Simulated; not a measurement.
# SiPH3 (triplet): correlated methods under varied settings

Aim: run SiPH3 (triplet) at one geometry under a spread of methods and options, and see what each costs and gives.

Method: the settings change from run to run; program: unnamed code, Gaussian basis.

9 further runs of the same task are left out: 9 set aside as unsound or not needed. Runs told in other sessions of the task aren't counted.

## (1) What is computed

The geometry is a PBE0/def2-TZVP stationary point (not a proven minimum) of the parent state, kept for this charge and spin.

5 atoms, charge 0, spin multiplicity 3.

Atoms are counted from 1 here; the program's logs count them from 0.

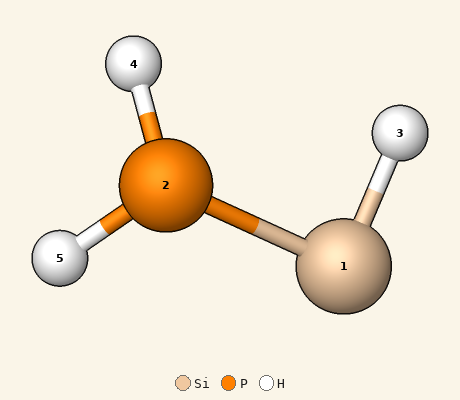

The geometry (silicon light orange, phosphorus orange, hydrogen white); atoms are numbered from 1 in the order of the file.

Coordinates:

```xyz
5
H3PSi
Si   -0.04239    0.08155    1.17193
P     0.07372   -0.02725   -0.99598
H     0.01741   -1.44138    1.19420
H    -0.60560   -1.09105   -1.62138
H    -0.49616    1.09756   -1.62174
```

## (2) NEVPT4(SD)(2,4)/6-31G

Input file in.yaml:

```yaml
crystal:
  periodic: [false, false, false]
  atoms:
    - {symbol: Si, position_ang: [-0.042392, 0.081545, 1.171934]}
    - {symbol: P, position_ang: [0.073725, -0.027248, -0.995977]}
    - {symbol: H, position_ang: [0.017415, -1.441379, 1.194196]}
    - {symbol: H, position_ang: [-0.605598, -1.091045, -1.621383]}
    - {symbol: H, position_ang: [-0.496156, 1.097555, -1.621744]}
basis:
  gaussian: {orbitals: 6-31G}
magnetization: {spin_polarized: false, initial_magnetization: 2}
correlation: {method: fic_nevpt4_sd, electrons: outside_noble_gas, active_space: {window: {electrons: 2, orbitals: 4}}}
```

On the command line:

```bash
dft run in.yaml --threads 1 --pin off --events-out ev --progress --plain --max-ram 2393MiB
```

Log:

```text
Functional definition: HF
  name "HF"
  cite "Fock, Z. Phys. 61, 126 (1930) doi:10.1007/BF01340294"
  parent pbe
  exchange = exact_x
  correlation = 0
376 factors; integrals over basis functions are off by at most 2.2e-4 eV
mean field evaluation 1: about -17174.8735 eV, gradient 9.2e0 eV
mean field evaluation 2: about -17174.8771 eV, gradient 9.2e0 eV
mean field evaluation 4: about -17175.7352 eV, gradient 1.1e0 eV
mean field evaluation 8: about -17175.8261 eV, gradient 1.4e-1 eV
mean field evaluation 16: about -17175.8162 eV, gradient 7.5e-1 eV
mean field -17175.82680733 eV, -631.1999929758 hartree, gradient 5.6e-6 eV, S^2 2.000000; 1 other end points of the search recorded, 0 dependent functions left out
reference -17175.82680733 eV, -631.1999929758 hartree; 17, 15 occupied and 15, 17 virtual orbitals, 376 factors
state -17175.85260988 eV, -631.2009412019 hartree
state -17175.85260988 eV, -631.2009412019 hartree; corrected -17179.03840864 eV, -631.3180171472 hartree
Total energy: -17179.03840864 eV, -631.3180171472 hartree
```

Wall time 0.93 s (1 thread of Arm Neoverse V1, shared host).

From the report: 16 determinants; active occupations 1.00, 1.00, 0.00, 0.00.

## (3) CISD/STO-3G

Changes to in.yaml since step 2:

```diff
@@ -9,4 +9,4 @@
 basis:
-  gaussian: {orbitals: 6-31G}
+  gaussian: {orbitals: STO-3G}
 magnetization: {spin_polarized: false, initial_magnetization: 2}
-correlation: {method: fic_nevpt4_sd, electrons: outside_noble_gas, active_space: {window: {electrons: 2, orbitals: 4}}}
+correlation: {active_space: {ras: {orbitals: [5, 2, 4], electrons: 12, max_holes: 2, max_particles: 2}, fixed_orbitals: true}}
```

The command is unchanged.

Log:

```text
Functional definition: HF
  name "HF"
  cite "Fock, Z. Phys. 61, 126 (1930) doi:10.1007/BF01340294"
  parent pbe
  exchange = exact_x
  correlation = 0
230 factors; integrals over basis functions are off by at most 2.4e-5 eV
mean field evaluation 1: about -16981.7547 eV, gradient 7.8e0 eV
mean field evaluation 2: about -16981.7807 eV, gradient 7.8e0 eV
mean field evaluation 4: about -16982.5119 eV, gradient 1.5e0 eV
mean field evaluation 8: about -16982.7087 eV, gradient 1.0e0 eV
mean field evaluation 16: about -16982.1692 eV, gradient 6.7e0 eV
mean field -16982.84807751 eV, -624.1081554606 hartree, gradient 6.2e-6 eV, S^2 2.000000; 1 other end points of the search recorded, 0 dependent functions left out
reference -16982.84807751 eV, -624.1081554606 hartree; 17, 15 occupied and 4, 6 virtual orbitals, 230 factors
state -16985.06292410 eV, -624.1895495717 hartree
Total energy: -16985.06292410 eV, -624.1895495717 hartree
```

Wall time 0.27 s (1 thread of Arm Neoverse V1, shared host).

From the report: 3,981 determinants.

## (4) CCSD on ROHF/6-31++G**

Changes to in.yaml since step 3:

```diff
@@ -9,4 +9,6 @@
 basis:
-  gaussian: {orbitals: STO-3G}
+  gaussian: {orbitals: "6-31++G**"}
 magnetization: {spin_polarized: false, initial_magnetization: 2}
-correlation: {active_space: {ras: {orbitals: [5, 2, 4], electrons: 12, max_holes: 2, max_particles: 2}, fixed_orbitals: true}}
+correlation: {method: ccsd, electrons: valence}
+accuracy: high
+scf: {lower_state_search: off}
```

The command is unchanged.

Log, cut to the lines that bear on the results:

```text
Functional definition: HF
  name "HF"
  cite "Fock, Z. Phys. 61, 126 (1930) doi:10.1007/BF01340294"
  parent pbe
[...]
1256 factors; integrals over basis functions are off by at most 4.1e-9 eV
[...]
mean field -17177.87525480 eV, -631.2752720320 hartree, gradient 8.1e-8 eV, S^2 2.000000; 0 other end points of the search recorded, 0 dependent functions left out
10 core orbitals not correlated: weight in the atoms' cores, before any rotation towards them, 1.000 or more for the frozen orbitals, at most 0.000 for the correlated occupied ones
reference -17177.87525480 eV, -631.2752720320 hartree; 7, 5 occupied and 47, 49 virtual orbitals, 1256 factors
second order -4.87153999 eV of doubles, -0.04440795 eV of singles
cycle   1  -5.60182883 eV  change   -6.9e-1 eV  update   7.4e-2
[...]
cycle  28  -5.94345872 eV  change   7.4e-10 eV  update  9.6e-10
Total energy: -17183.81871352 eV, -631.4936901112 hartree
Checks for a lower state left out: stability, starts, cluster_reference, orbital_swaps, neighbouring_geometries, increment
```

It took 7.5 s on 1 thread of Arm Neoverse V1, shared host; peak memory 0.33 GiB.

From the report: correlation -5.9435 eV; T1 0.044; largest double amplitude 0.03.

## (5) CCSDT(Q)/B on ROHF/STO-3G

Changes to in.yaml since step 4:

```diff
@@ -9,6 +9,4 @@
 basis:
-  gaussian: {orbitals: "6-31++G**"}
+  gaussian: {orbitals: STO-3G}
 magnetization: {spin_polarized: false, initial_magnetization: 2}
-correlation: {method: ccsd, electrons: valence}
-accuracy: high
-scf: {lower_state_search: off}
+correlation: {method: ccsdt_q_b, electrons: all}
```

The command is unchanged.

Log, cut to the lines that bear on the results:

```text
Functional definition: HF
  name "HF"
  cite "Fock, Z. Phys. 61, 126 (1930) doi:10.1007/BF01340294"
  parent pbe
[...]
354 factors; integrals over basis functions are off by at most 2.6e-8 eV
[...]
mean field -16982.84815311 eV, -624.1081582387 hartree, gradient 7.9e-6 eV, S^2 2.000000; 2 other end points of the search recorded, 0 dependent functions left out
determinant -16982.84815311 eV, -624.1081582387 hartree, with singles and doubles -16985.27723978 eV, -624.1974255277 hartree
determinant -16980.77605840 eV, -624.0320101627 hartree, with singles and doubles -16983.40473891 eV, -624.1286123899 hartree
reference -16982.84815311 eV, -624.1081582387 hartree; 17, 15 occupied and 4, 6 virtual orbitals, 354 factors
second order -1.62554945 eV of doubles, -0.01192993 eV of singles
cycle   1  -2.10233007 eV  change   -4.6e-1 eV  update   6.9e-2
[...]
cycle  15  -2.46662169 eV  change    1.6e-6 eV  update   1.7e-6
perturbative correction -0.00063888 eV, -0.0000234783 hartree
Total energy: -16985.31541367 eV, -624.1988283921 hartree
```

It took 8 s on 1 thread of Arm Neoverse V1, shared host; peak memory 0.39 GiB.

From the report: correlation -2.4673 eV; T1 0.019; largest double amplitude 0.05.

## (6) CISD/cc-pVDZ

Changes to in.yaml since step 5:

```diff
@@ -9,4 +9,5 @@
 basis:
-  gaussian: {orbitals: STO-3G}
+  gaussian: {orbitals: cc-pVDZ}
 magnetization: {spin_polarized: false, initial_magnetization: 2}
-correlation: {method: ccsdt_q_b, electrons: all}
+correlation: {active_space: {ras: {orbitals: [5, 2, 34], electrons: 12, max_holes: 2, max_particles: 2}, fixed_orbitals: true}}
+scf: {lower_state_search: off}
```

Same command.

Log:

```text
Functional definition: HF
  name "HF"
  cite "Fock, Z. Phys. 61, 126 (1930) doi:10.1007/BF01340294"
  parent pbe
  exchange = exact_x
  correlation = 0
these checks for a lower state are left out or cut short: stability, starts, cluster_reference, orbital_swaps, neighbouring_geometries, increment
507 factors; integrals over basis functions are off by at most 1.2e-3 eV
mean field evaluation 1: about -17177.5080 eV, gradient 1.1e1 eV
mean field evaluation 2: about -17177.5132 eV, gradient 1.1e1 eV
mean field evaluation 4: about -17178.5748 eV, gradient 1.9e0 eV
mean field evaluation 8: about -17178.7047 eV, gradient 2.8e-1 eV
mean field -17178.70577629 eV, -631.3057931335 hartree, gradient 3.0e-6 eV, S^2 2.000000; 0 other end points of the search recorded, 0 dependent functions left out
reference -17178.70577629 eV, -631.3057931335 hartree; 17, 15 occupied and 34, 36 virtual orbitals, 507 factors
state -17184.50037475 eV, -631.5187406994 hartree
Total energy: -17184.50037475 eV, -631.5187406994 hartree
Checks for a lower state left out: stability, starts, cluster_reference, orbital_swaps, neighbouring_geometries, increment
```

Wall time 3 s (1 thread of Arm Neoverse V1, shared host).

From the report: 253,791 determinants.

## (7) CCSDTQ/STO-3G

Changes to in.yaml since step 6:

```diff
@@ -9,5 +9,6 @@
 basis:
-  gaussian: {orbitals: cc-pVDZ}
+  gaussian: {orbitals: STO-3G, point_charges: [{charge: 0.50, position_ang: [4.711, 0.991, 0.277]}]}
 magnetization: {spin_polarized: false, initial_magnetization: 2}
-correlation: {active_space: {ras: {orbitals: [5, 2, 34], electrons: 12, max_holes: 2, max_particles: 2}, fixed_orbitals: true}}
-scf: {lower_state_search: off}
+hamiltonian: {xc: {name: PBE}}
+correlation: {method: ccsdtq, electrons: valence, diis_vectors: 2}
+accuracy: high
```

Same command.

Log, cut to the lines that bear on the results:

```text
Functional definition: PBE
  name "PBE"
  cite "Perdew, Burke & Ernzerhof, Phys. Rev. Lett. 77, 3865 (1996) doi:10.1103/PhysRevLett.77.3865"
  parent pbe
[...]
367 factors; integrals over basis functions are off by at most 6.9e-9 eV
[...]
mean field -17004.63134900 eV, -624.9086759226 hartree, gradient 1.1e-8 eV, S^2 2.000000; 2 other end points of the search recorded, 0 dependent functions left out
[...]
10 core orbitals not correlated: weight in the atoms' cores, before any rotation towards them, 0.999 or more for the frozen orbitals, at most 0.000 for the correlated occupied ones
reference -16982.27084033 eV, -624.0869423854 hartree; 7, 5 occupied and 4, 6 virtual orbitals, 367 factors
second order -1.75648797 eV of doubles, -0.22212797 eV of singles
cycle   1  -2.44238529 eV  change   -5.0e-1 eV  update   7.1e-2
[...]
cycle  47  -2.82343617 eV  change  -5.4e-10 eV  update   1.4e-9
WARN: these amplitudes may be one of several solutions (largest doubles amplitude 0.07, level shift 0.40 eV)
Total energy: -16985.09427649 eV, -624.1907017508 hartree
```

It took 29 s on 1 thread of Arm Neoverse V1, shared host.

From the report: correlation -2.8234 eV; T1 0.046; largest double amplitude 0.07. The orbitals are Kohn-Sham ones, so correlation energy and T1 don't compare with those on Hartree-Fock orbitals. The report flags that the cluster equations may have other roots.

## (8) The runs in one table

Where basis and cores are those of an earlier UCCSDT(Q)/cc-pVDZ run (-17185.3343 eV), and the records show the same count of frozen orbitals and kind of state, the miss against it is given; a blank cell means that this couldn't be shown. † marks a result that the program doubts.

| level | correlated | functions | energy (eV) | from UCCSDT(Q) (meV) | time |
| --- | --- | --- | --- | --- | --- |
| NEVPT4(SD)(2,4)/6-31G | outside noble gas | 32 | -17179.0384 |  | 0.93 s |
| CISD/STO-3G | outside noble gas | 21 | -16985.0629 |  | 0.27 s |
| CCSD on ROHF/6-31++G** | valence | 64 | -17183.8187 |  | 7.5 s |
| CCSDT(Q)/B on ROHF/STO-3G | all | 21 | -16985.3154 |  | 8 s |
| CISD/cc-pVDZ | outside noble gas | 51 | -17184.5004 | 833.9 | 3 s |
| CCSDTQ/STO-3G (beside a point charge, on PBE orbitals) † | valence | 21 | -16985.0943 |  | 29 s |

## (9) Results

| quantity | value |
| --- | --- |
| runs | 6 |
| quickest | CISD/STO-3G, 0.27 s |
| slowest | CCSDTQ/STO-3G (beside a point charge, on PBE orbitals) †, 29 s |

**Reading.** Total energies in different bases, with other cores or another treatment of relativity can't be set against each other. CCSDTQ/STO-3G (beside a point charge, on PBE orbitals) † took 108 times as long as CISD/STO-3G; the jobs differ in more than the method.
